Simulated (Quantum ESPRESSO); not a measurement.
# HfC (Fm-3m) in Quantum ESPRESSO: further runs

Aim: see how the results for HfC move with the level of theory and the settings. Levels: PBE, PBEsol. Tasks: phonons and electron-phonon coupling, phonons.

Everything below comes from runs of Quantum ESPRESSO 7.5. Logs are shortened: lines on timing, memory, paths and dates and some standing lists are left out, and cuts for length are marked.

## (1) The structure

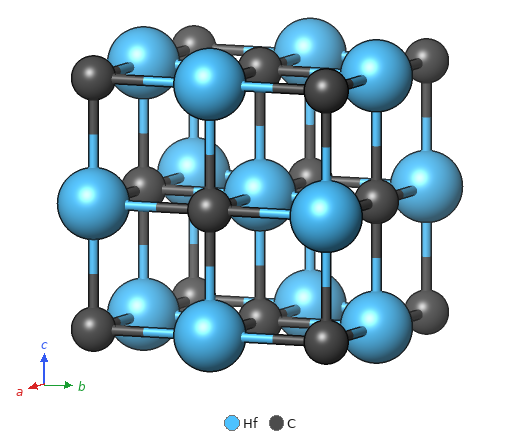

The structure, seen slightly off an axis (hafnium blue, carbon dark grey).

(Continued in part 2 of 4.)

Time and hardware: the Quantum ESPRESSO run behind this (2 atoms in its input) took 14 min of wall time on one thread of Arm Neoverse V2. The host was shared with other jobs.
